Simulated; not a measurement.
**Charge state +1 of Cd_Al in AlN (F-43m)**

Aim: the structure, spin and electronic states of Cd_Al in AlN (F-43m) with charge +1. The model is a cell of 54 host atoms with 1 Al taken out and 1 Cd put in.

Program: an electronic-structure code. Level of theory: plane-wave PAW DFT, r2SCAN; relaxation and single points of a defect supercell at fixed charge in a uniform background. Results are calculated unless marked as measured.

**1. The starting structure**

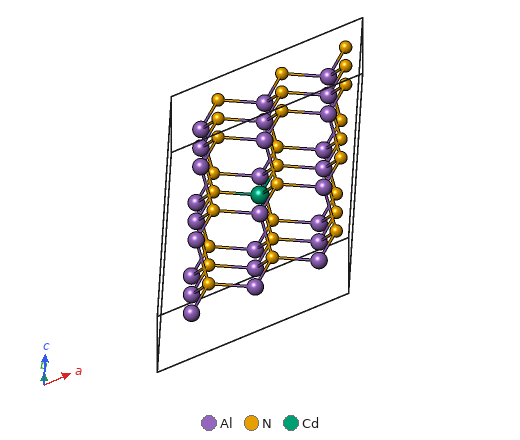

Start, viewed slightly off an axis; aluminium purple, nitrogen orange, cadmium teal.

The cell holds 54 atoms: 26 Al, 27 N and 1 Cd. Cell: a = 9.269 Å, b = 9.269 Å, c = 9.269 Å, α = 60.0°, β = 60.0°, γ = 60.0°. It derives from AlN (space group F-43m). Nearest the centre at fractional (0.333, 0.667, 0.667): Cd35 at 0.00 Å, N34 at 1.89 Å, N30 at 1.89 Å, N18 at 1.89 Å, N36 at 1.89 Å, Al23 at 3.09 Å, Al31 at 3.09 Å, Al5 at 3.09 Å. The cell carries charge +1.

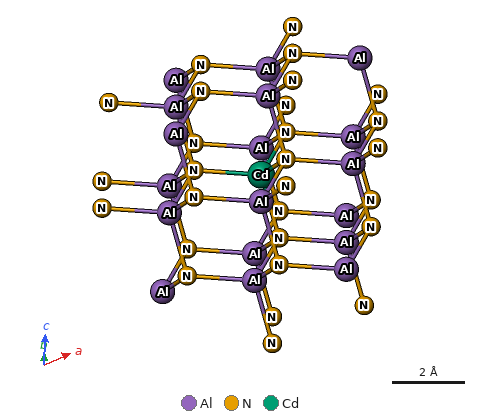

The atoms within 5 Å of the centre.

Coordinates:

```xyz
54
Lattice="0.0000 6.5542 6.5542 6.5542 0.0000 6.5542 6.5542 6.5542 0.0000" Properties=species:S:1:pos:R:3 pbc="T T T"
Al    0.0000    0.0000    0.0000
N     1.0924    1.0924    1.0924
Al    2.1847    2.1847    0.0000
N     3.2771    3.2771    1.0924
Al    4.3695    4.3695    0.0000
N     5.4618    5.4618    1.0924
Al    2.1847    0.0000    2.1847
N     3.2771    1.0924    3.2771
Al    4.3695    2.1847    2.1847
N     5.4618    3.2771    3.2771
Al    6.5542    4.3695    2.1847
N     7.6466    5.4618    3.2771
Al    4.3695    0.0000    4.3695
N     5.4618    1.0924    5.4618
Al    6.5542    2.1847    4.3695
N     7.6466    3.2771    5.4618
Al    8.7389    4.3695    4.3695
N     9.8313    5.4618    5.4618
Al    0.0000    2.1847    2.1847
N     1.0924    3.2771    3.2771
Al    2.1847    4.3695    2.1847
N     3.2771    5.4618    3.2771
Al    4.3695    6.5542    2.1847
N     5.4618    7.6466    3.2771
Al    2.1847    2.1847    4.3695
N     3.2771    3.2771    5.4618
Al    4.3695    4.3695    4.3695
N     5.4618    5.4618    5.4618
Al    6.5542    6.5542    4.3695
N     7.6466    7.6466    5.4618
Al    4.3695    2.1847    6.5542
N     5.4618    3.2771    7.6466
Al    6.5542    4.3695    6.5542
N     7.6466    5.4618    7.6466
Cd    8.7389    6.5542    6.5542
N     9.8313    7.6466    7.6466
Al    0.0000    4.3695    4.3695
N     1.0924    5.4618    5.4618
Al    2.1847    6.5542    4.3695
N     3.2771    7.6466    5.4618
Al    4.3695    8.7389    4.3695
N     5.4618    9.8313    5.4618
Al    2.1847    4.3695    6.5542
N     3.2771    5.4618    7.6466
Al    4.3695    6.5542    6.5542
N     5.4618    7.6466    7.6466
Al    6.5542    8.7389    6.5542
N     7.6466    9.8313    7.6466
Al    4.3695    4.3695    8.7389
N     5.4618    5.4618    9.8313
Al    6.5542    6.5542    8.7389
N     7.6466    7.6466    9.8313
Al    8.7389    8.7389    8.7389
N     9.8313    9.8313    9.8313
```

Screening for the image-charge correction: ε∞ = 4.64, ε0 = 8.51, computed on the host (DFPT, PBEsol, on the r2SCAN cell), and a cell off the functional's own equilibrium shifts the ionic part.

The cell's shortest repeat is 9.3 Å.

**2. Relaxing the atoms, r2SCAN**

Each atom starts 0.05 Å or so off its site in a random direction: a symmetric start keeps its symmetry, and would miss off-centre moves and Jahn–Teller distortions. Forces are taken at one point at (¼, ¼, ¼). The cell holds 1 electron fewer than the neutral one, with a uniform background that keeps it neutral on the whole.

A first try with fixed occupations did not converge (289 cycles in all, 3 min). This run has a Fermi–Dirac width of 0.01 eV.

The input, qp1.relax_smeared/input.yaml:

```yaml
crystal:
  lattice:
    - [0.0, 6.55418986, 6.55418986]
    - [6.55418986, 0.0, 6.55418986]
    - [6.55418986, 6.55418986, 0.0]
  atoms:
    - { symbol: Al, position: [0.0, 0.0, 0.0] }
    - { symbol: "N", position: [0.08333333, 0.08333333, 0.08333333] }
    - { symbol: Al, position: [0.0, 0.0, 0.33333333] }
    - { symbol: "N", position: [0.08333333, 0.08333333, 0.41666667] }
    - { symbol: Al, position: [0.0, 0.0, 0.66666667] }
    - { symbol: "N", position: [0.08333333, 0.08333333, 0.75] }
    - { symbol: Al, position: [0.0, 0.33333333, 0.0] }
    - { symbol: "N", position: [0.08333333, 0.41666667, 0.08333333] }
    - { symbol: Al, position: [0.0, 0.33333333, 0.33333333] }
    - { symbol: "N", position: [0.08333333, 0.41666667, 0.41666667] }
    - { symbol: Al, position: [0.0, 0.33333333, 0.66666667] }
    - { symbol: "N", position: [0.08333333, 0.41666667, 0.75] }
    - { symbol: Al, position: [0.0, 0.66666667, 0.0] }
    - { symbol: "N", position: [0.08333333, 0.75, 0.08333333] }
    - { symbol: Al, position: [0.0, 0.66666667, 0.33333333] }
    - { symbol: "N", position: [0.08333333, 0.75, 0.41666667] }
    - { symbol: Al, position: [0.0, 0.66666667, 0.66666667] }
    - { symbol: "N", position: [0.08333333, 0.75, 0.75] }
    - { symbol: Al, position: [0.33333333, 0.0, 0.0] }
    - { symbol: "N", position: [0.41666667, 0.08333333, 0.08333333] }
    - { symbol: Al, position: [0.33333333, 0.0, 0.33333333] }
    - { symbol: "N", position: [0.41666667, 0.08333333, 0.41666667] }
    - { symbol: Al, position: [0.33333333, 0.0, 0.66666667] }
    - { symbol: "N", position: [0.41666667, 0.08333333, 0.75] }
    - { symbol: Al, position: [0.33333333, 0.33333333, 0.0] }
    - { symbol: "N", position: [0.41666667, 0.41666667, 0.08333333] }
    - { symbol: Al, position: [0.33333333, 0.33333333, 0.33333333] }
    - { symbol: "N", position: [0.41666667, 0.41666667, 0.41666667] }
    - { symbol: Al, position: [0.33333333, 0.33333333, 0.66666667] }
    - { symbol: "N", position: [0.41666667, 0.41666667, 0.75] }
    - { symbol: Al, position: [0.33333333, 0.66666667, 0.0] }
    - { symbol: "N", position: [0.41666667, 0.75, 0.08333333] }
    - { symbol: Al, position: [0.33333333, 0.66666667, 0.33333333] }
    - { symbol: "N", position: [0.41666667, 0.75, 0.41666667] }
    - { symbol: Cd, position: [0.33333333, 0.66666667, 0.66666667] }
    - { symbol: "N", position: [0.41666667, 0.75, 0.75] }
    - { symbol: Al, position: [0.66666667, 0.0, 0.0] }
    - { symbol: "N", position: [0.75, 0.08333333, 0.08333333] }
    - { symbol: Al, position: [0.66666667, 0.0, 0.33333333] }
    - { symbol: "N", position: [0.75, 0.08333333, 0.41666667] }
    - { symbol: Al, position: [0.66666667, 0.0, 0.66666667] }
    - { symbol: "N", position: [0.75, 0.08333333, 0.75] }
    - { symbol: Al, position: [0.66666667, 0.33333333, 0.0] }
    - { symbol: "N", position: [0.75, 0.41666667, 0.08333333] }
    - { symbol: Al, position: [0.66666667, 0.33333333, 0.33333333] }
    - { symbol: "N", position: [0.75, 0.41666667, 0.41666667] }
    - { symbol: Al, position: [0.66666667, 0.33333333, 0.66666667] }
    - { symbol: "N", position: [0.75, 0.41666667, 0.75] }
    - { symbol: Al, position: [0.66666667, 0.66666667, 0.0] }
    - { symbol: "N", position: [0.75, 0.75, 0.08333333] }
    - { symbol: Al, position: [0.66666667, 0.66666667, 0.33333333] }
    - { symbol: "N", position: [0.75, 0.75, 0.41666667] }
    - { symbol: Al, position: [0.66666667, 0.66666667, 0.66666667] }
    - { symbol: "N", position: [0.75, 0.75, 0.75] }
  host:
    repeats: [3, 3, 3]
    atoms:
      - { symbol: Al, position: [0.0, 0.0, 0.0] }
      - { symbol: "N", position: [0.25, 0.25, 0.25] }
total_charge: 1
basis:
  ecutwfc: 500
  xc_grid: 2
hamiltonian:
  xc: r2scan
  pseudopotentials: { kind: paw, paw: { folder: soft_1 } }
kpoints:
  mp_grid: { grid: [1, 1, 1], shift: [0.25, 0.25, 0.25] }
scf:
  occupations: { method: fermi_dirac, width: 0.01 }
  max_iter: 100
output:
  forces: true
  charged_corrections:
    epsilon: 4.64
    static_epsilon: 8.51
    defect_position: [0.333333, 0.666667, 0.666667]
relax:
  f_tol: 0.02
  max_steps: 80
  random_displacement: { amplitude: 0.05, seed: 7411 }
checkpoint:
  write: "../qp1.relax_smeared.run"
  compress: false
  write_wavefunctions: true
  write_every: 100000
```

Started as:

```
$ dft run input.yaml --threads 4 --pin off --max-ram 7536MiB --backend cpu --events-out ev --progress --plain --runs-dir out
```

Numbers of over 12 decimals in the logs are rounded to 6 here.

Output:

```text
[... repeated set-up lines and file paths are left out, and long positions are rounded to six places ...]
Engine: dft, aarch64-unknown-linux-gnu
Pseudopotentials: kind: paw
Pseudopotential: Al, paw, valence charge 3, recommended cutoff 500 eV (meta_gga), soft_1/Al.paw
Pseudopotential: N, paw, valence charge 5, recommended cutoff 500 eV (meta_gga), soft_1/N.paw
Pseudopotential: Cd, paw, valence charge 20, recommended cutoff 500 eV (meta_gga), soft_1/Cd.paw
Functional definition: r2SCAN
  parameter k0 = 0.174
  parameter k1 = 0.065
  parameter a1 = 4.9479
  exchange = r2scan_x(k0 = k0, k1 = k1, a1 = a1)
  correlation = r2scan_c
Crystal: 54 atoms, lattice volume = 563.102 Å³
Basis set: ecut = 500 eV, 14331 PW (Γ), exchange–correlation on 144×144×144 points (8 copies of the dense FFT grid, shifted against one another)
Bands: 170, of which v1, the nominal top of the filled ones, is band 116 counted from 1 (115 counted from 0)
Symmetry: 1 space group operations
k-points: 1
Non-local potential: Al, projectors of the file, l = 0: 2, l = 1: 2, l = 2: 1
Non-local potential: N, projectors of the file, l = 0: 2, l = 1: 2, l = 2: 1
Non-local potential: Cd, projectors of the file, l = 0: 3, l = 1: 2, l = 2: 2, l = 3: 1
PAW form: soft (Blöchl's): semilocal exchange-correlation on the pseudo side does not see the compensation charge
PAW frozen core: Al, regenerated for the run's functional (the file was generated under x = pbe(κ = 0.804, μ = 0.219515), c = pbe(β = 0.066725))
PAW frozen core: N, regenerated for the run's functional (the file was generated under x = pbe(κ = 0.804, μ = 0.219515), c = pbe(β = 0.066725))
PAW frozen core: Cd, regenerated for the run's functional (the file was generated under x = pbe(κ = 0.804, μ = 0.219515), c = pbe(β = 0.066725))
PAW one-centre angular grid: Al, 302 points (default); XC on 160 Gauss nodes
PAW one-centre angular grid: N, 302 points (default); XC on 160 Gauss nodes
PAW one-centre angular grid: Cd, 590 points (default); XC on 160 Gauss nodes
Initial density: superposition of atomic densities (chi_scale 0.1, normalization cell, long waves kept (reshape's long-wave potential 0.37 eV rms))
Initial wavefunctions: pseudopotential atomic-orbital guess
Functional: x = r2scan, c = r2scan; τ floored in thin density (d = 2e-4 eV/Å³)
SCF iter   1: F=—  HF=-32821.725368 eV  |F-HF|=—  |Δ(HF+E_count)|=         —  Δρ=1.39e-1  dr2=1.43e2  dr2_τ=1.46e1  ethr=3.10e-3  ⟨swp⟩=6.0  Hψ=734  notcnv=0  defer=26
preconditioner: auto → Resta (q_TF=auto, 2.353 Å⁻¹)  ε∞=3.3  [insulator: Δε(μ)=0.048 eV  Ē_g=15.327 eV  σ=0.010 eV  W_gap=0.83  n_scr=136 (ndim 8)  ℏωp=23.4 eV  f_vac=0.000  D(μ)=30.80/eV (n_scr^D=306)  ε∞_Penn≈3.3]
SCF iter   2: F=—  HF=-32787.815340 eV  |F-HF|=—  |Δ(HF+E_count)|=    3.39e1  Δρ=5.38e-2  dr2=1.40e1  dr2_τ=3.06e0  ethr=3.10e-3  ⟨swp⟩=3.0  Hψ=324  notcnv=0  defer=49
SCF iter   3: F=—  HF=-32790.343276 eV  |F-HF|=—  |Δ(HF+E_count)|=    2.53e0  Δρ=3.85e-2  dr2=7.95e0  dr2_τ=7.19e-1  ethr=3.10e-3  ⟨swp⟩=2.0  Hψ=313  notcnv=0  defer=49
SCF iter   4: F=—  HF=-32790.457040 eV  |F-HF|=—  |Δ(HF+E_count)|=   1.14e-1  Δρ=2.75e-2  dr2=5.00e0  dr2_τ=5.12e-1  ethr=3.10e-3  ⟨swp⟩=3.0  Hψ=313  notcnv=0  defer=49
SCF iter   5: F=—  HF=-32789.998771 eV  |F-HF|=—  |Δ(HF+E_count)|=   4.58e-1  Δρ=1.69e-2  dr2=1.86e0  dr2_τ=6.14e-2  ethr=2.16e-3  ⟨swp⟩=2.0  Hψ=168  notcnv=0  defer=49
SCF iter   6: F=—  HF=-32790.162009 eV  |F-HF|=—  |Δ(HF+E_count)|=   1.63e-1  Δρ=1.80e-2  dr2=2.18e0  dr2_τ=1.56e-1  ethr=8.01e-4  ⟨swp⟩=2.0  Hψ=200  notcnv=0  defer=49
SCF iter   7: F=—  HF=-32789.984037 eV  |F-HF|=—  |Δ(HF+E_count)|=   1.78e-1  Δρ=1.36e-2  dr2=1.12e0  dr2_τ=2.01e-2  ethr=8.01e-4  ⟨swp⟩=1.0  Hψ=121  notcnv=0  defer=49
SCF iter   8: F=—  HF=-32789.914599 eV  |F-HF|=—  |Δ(HF+E_count)|=   6.94e-2  Δρ=8.46e-3  dr2=3.88e-1  dr2_τ=2.04e-2  ethr=4.84e-4  ⟨swp⟩=2.0  Hψ=125  notcnv=0  defer=49
SCF iter   9: F=—  HF=-32789.905771 eV  |F-HF|=—  |Δ(HF+E_count)|=   8.83e-3  Δρ=5.88e-3  dr2=1.96e-1  dr2_τ=2.79e-3  ethr=1.67e-4  ⟨swp⟩=1.0  Hψ=121  notcnv=0  defer=49
SCF iter  10: F=—  HF=-32789.903446 eV  |F-HF|=—  |Δ(HF+E_count)|=   2.32e-3  Δρ=4.40e-3  dr2=1.12e-1  dr2_τ=3.85e-3  ethr=8.45e-5  ⟨swp⟩=1.0  Hψ=121  notcnv=0  defer=49
SCF iter  11: F=—  HF=-32789.901650 eV  |F-HF|=—  |Δ(HF+E_count)|=   1.80e-3  Δρ=2.65e-3  dr2=4.13e-2  dr2_τ=2.05e-3  ethr=4.83e-5  ⟨swp⟩=1.0  Hψ=121  notcnv=0  defer=49
SCF iter  12: F=—  HF=-32789.900653 eV  |F-HF|=—  |Δ(HF+E_count)|=   9.97e-4  Δρ=5.92e-4  dr2=2.08e-3  dr2_τ=1.04e-4  ethr=1.78e-5  ⟨swp⟩=1.0  Hψ=121  notcnv=0  defer=49
SCF iter  13: F=—  HF=-32789.900406 eV  |F-HF|=—  |Δ(HF+E_count)|=   2.47e-4  Δρ=3.54e-4  dr2=7.20e-4  dr2_τ=3.07e-5  ethr=8.99e-7  ⟨swp⟩=1.0  Hψ=170  notcnv=0  defer=49
SCF iter  14: F=—  HF=-32789.900390 eV  |F-HF|=—  |Δ(HF+E_count)|=   1.59e-5  Δρ=8.00e-5  dr2=3.38e-5  dr2_τ=1.93e-6  ethr=3.10e-7  ⟨swp⟩=1.0  Hψ=121  notcnv=0  defer=49
SCF iter  15: F=-32789.900388 eV  HF=-32789.900390 eV  |F-HF|=1.87e-6  |Δ(HF+E_count)|=   2.30e-8  Δρ=2.04e-5  dr2=2.55e-6  dr2_τ=1.32e-7  ethr=4.31e-9  ⟨swp⟩=2.0  Hψ=412  notcnv=0
SCF 1 converged in 15 iterations: F = -32789.900388 eV  dr2 = 2.55e-6
  greatest PAW one-centre occupation: 1.002 electrons in one spin orbital (limit 2), on the Cd atom at site 34 (counted from 0), in its partial waves of l = 0
relax step   1: F+E_penalty+E_count = -32789.90038823 eV  Δ(F+E_penalty+E_count) = +0.000e0 eV  max|allowed force component| = 5.583e0 eV/Å  Δτ_max = 0.0000 Å  (15 SCF iters, dr2 threshold 1.00e-5 eV, accepted)
[...]
relax step   2: F+E_penalty+E_count = -32793.44503772 eV  Δ(F+E_penalty+E_count) = -3.545e0 eV  max|allowed force component| = 1.758e0 eV/Å  Δτ_max = 0.1619 Å  (12 SCF iters, dr2 threshold 1.00e-4 eV, accepted)
relax step   3: F+E_penalty+E_count = -32794.28626708 eV  Δ(F+E_penalty+E_count) = -8.412e-1 eV  max|allowed force component| = 3.946e-1 eV/Å  Δτ_max = 0.1383 Å  (14 SCF iters, dr2 threshold 1.00e-4 eV, accepted)
relax step   4: F+E_penalty+E_count = -32794.18161608 eV  Δ(F+E_penalty+E_count) = +1.047e-1 eV  max|allowed force component| = 7.605e-1 eV/Å  Δτ_max = 0.0855 Å  (12 SCF iters, dr2 threshold 9.73e-6 eV, rejected (line search))
relax step   5: F+E_penalty+E_count = -32794.31706810 eV  Δ(F+E_penalty+E_count) = -3.080e-2 eV  max|allowed force component| = 4.397e-2 eV/Å  Δτ_max = 0.0275 Å  (16 SCF iters, accepted)
[...]
relax step   6: F+E_penalty+E_count = -32794.31791690 eV  Δ(F+E_penalty+E_count) = -8.488e-4 eV  max|allowed force component| = 1.926e-2 eV/Å  Δτ_max = 0.0046 Å  (10 SCF iters, accepted)
NSCF: frozen V_eff on 1 k-points
the band table was solved once a step of the walk had ended and its energy, with any forces and stress, was formed, with the checks that follow a solve (859 applications of the Hamiltonian). They found nothing against the state; [...]
iter 1 solved again at ethr=2.17e-11 eV; its pass at ethr=3.10e-3 eV (dr2=5.03e-8 eV) is discarded
SCF iter   1: F=—  HF=-32794.317917 eV  |F-HF|=—  |Δ(HF+E_count)|=         —  Δρ=2.95e-6  dr2=5.67e-8  dr2_τ=5.56e-9  ethr=2.17e-11  ⟨swp⟩=1.0  Hψ=474  notcnv=0
SCF iter   2: F=—  HF=-32794.317917 eV  |F-HF|=—  |Δ(HF+E_count)|=   3.83e-8  Δρ=1.73e-5  dr2=2.46e-6  dr2_τ=1.02e-7  ethr=2.17e-11  ⟨swp⟩=3.0  Hψ=402  notcnv=0  recentre
SCF iter   3: F=-32794.317917 eV  HF=-32794.317917 eV  |F-HF|=6.88e-9  |Δ(HF+E_count)|=   3.78e-8  Δρ=1.49e-6  dr2=1.24e-8  dr2_τ=7.24e-10  ethr=2.17e-11  ⟨swp⟩=2.0  Hψ=406  notcnv=0
SCF 7 converged in 3 iterations: F = -32794.317917 eV  dr2 = 1.24e-8
NSCF: frozen V_eff on 1 k-points
the band table was solved once a step of the walk had ended and its energy, with any forces and stress, was formed, with the checks that follow a solve (649 applications of the Hamiltonian). They found nothing against the state; [...]
SCF converged after 3 iterations
Free energy (F): -32794.317917 eV
Harris-Foulkes:  -32794.317917 eV  (|F-HF|=6.88e-9)
Internal energy: -32794.290220 eV  (E = F + TS)
E sigma→0 (E₀):  -32794.304068 eV
Entropy (-TS):   -0.027697 eV (-0.513 meV/atom)
Fermi energy:    7.372731 eV
--- Per-component energies (eV) ---
  E_band       = -155.599973
  E_kinetic    = 4671.048545
  E_local      = -10389.633666  (includes V_loc(G=0)·N_el)
  E_nonlocal   = 1290.136667
  E_hartree    = 4340.047724
  E_xc         = -2703.212731
  E_vxc        = -3353.219327  (∫ρ·V_xc dr)
  E_paw        = -19979.342680  (= ΣΔE_a)
  E_vpaw       = -1236.444574  (= ΣTr[D̂ρ^β])
  E_aug_tail   = -0.000217  (compensation charges beyond the density's cutoff)
  E_vtau       = 182.417605  (kinetic-family band-sum trace: ∫τ·v_τ [+ j·A + Jᵃ·Aᵃ] dr)
  E_ewald      = -10020.408037
  E_core_change = -2.925825  (= ΣΔE_core)
  E_smearing   = -0.027697  (= −TS)
  E_closure    = 0.000000  (closes the sum)
  E_deformation_potential = 17.470393  (in the stress; not in F)
  Σ components = -32794.317917   (vs F -32794.317917, Δ=0.00e0)
--- Forces (eV/Å), atoms counted from 1 ---
  atom   1  Al    -0.00365553     0.00221814     0.00451621
  atom   2  N     -0.00110927     0.00360669     0.00099585
  [... 2 atoms left out ...]
  atom   5  Al    -0.00142498     0.00273455    -0.01803897
  [... 7 atoms left out ...]
  atom  13  Al    -0.00506352    -0.01341765     0.00726288
  [... 4 atoms left out ...]
  atom  18  N      0.00824765     0.01698757     0.01487986
  [... 4 atoms left out ...]
  atom  23  Al     0.00423705     0.00474753    -0.00926367
  [... 6 atoms left out ...]
  atom  30  N     -0.01110711    -0.00793591    -0.00455625
  atom  31  Al    -0.00165332    -0.00909063    -0.00066108
  [... 2 atoms left out ...]
  atom  34  N     -0.01812066    -0.00768749    -0.00992466
  atom  35  Cd    -0.00107188     0.00409978     0.00721680
  atom  36  N      0.01527085    -0.00938599    -0.01094905
  [... 16 atoms left out ...]
  atom  53  Al    -0.00096051     0.00309034     0.00323665
  [... 1 atom left out ...]
  max |Σ_I F_I| component: 1.00e-2 eV/Å
--- Charged-cell corrections in eV (Makov–Payne, q = +1.000 e, ε = 8.510) ---
  F (periodic)     = -32794.317917  (uncorrected; the corrections below are reported, never added to it)
  E_corr1          = +0.295917  (monopole, q²α_M/2εL)
  F Makov-Payne    = -32794.022000  (F + E_corr1; no measured alignment; for a localised charge, not one spread in a band: unchecked)
  no potential alignment in this run, which stands beside a crystal: run the host's input off dft write-host-input, and read the two finished runs by dft place-levels (neither reads a slab, a wire or a sheet, whose cell leaves a vacuum)
--- Band table (eV) ---
  k-point 0: bands = ["-96.5971", "-56.7857", "-56.7853", "-56.6761", [... 162 left out ...] "18.5382", "18.5410", "18.5995", "19.0750"]
--- Relaxed structure (6 steps of the walk, 5 accepted, 0 SCFs on fresh bases) ---
  F+E_penalty+E_count = -32794.31791690 eV   max|allowed force component| = 1.926e-2 eV/Å
  atoms:
    - { symbol: Al, position: [-7.597602655100806e-5, -0.000324, 0.000203] }
    - { symbol: N, position: [0.083647, 0.083111, 0.083623] }
    [... 2 atoms left out ...]
    - { symbol: Al, position: [-0.002139, 0.005878, 0.664789] }
    [... 7 atoms left out ...]
    - { symbol: Al, position: [-0.002229, 0.664282, 0.006448] }
    [... 4 atoms left out ...]
    - { symbol: N, position: [0.047786, 0.760265, 0.760822] }
    [... 4 atoms left out ...]
    - { symbol: Al, position: [0.333630, 0.002080, 0.666823] }
    [... 6 atoms left out ...]
    - { symbol: N, position: [0.426958, 0.382014, 0.761013] }
    - { symbol: Al, position: [0.333616, 0.666364, 0.002618] }
    [... 2 atoms left out ...]
    - { symbol: N, position: [0.426920, 0.760435, 0.382843] }
    - { symbol: Cd, position: [0.332844, 0.666926, 0.667743] }
    - { symbol: N, position: [0.426697, 0.759168, 0.759658] }
    [... 16 atoms left out ...]
    - { symbol: Al, position: [0.669220, 0.666378, 0.666874] }
    [... 1 atom left out ...]
```

Elapsed: 80 s, on 4 threads of Arm Neoverse V1, shared host; peak memory 1.2 GiB; 5.1 min of CPU time.

(Part 1 of 2 ends here.)

[Logs are printed without paths, hosts, clocks, repeated set-up lines and the standing remarks that a program may print on its own settings, such as how far it seeks lower states.]

[Hosts, paths, dates, database ids (printed as entryN), source tags and the programs' standing remarks are cut or masked in the printed files.]

[A defect's name tells the site on which it was built; relaxed atoms can leave that site.]

[For some hosts the program warned that the k-mesh of the response run may be too coarse for force constants and the static dielectric constant; such warnings are not shown here.]
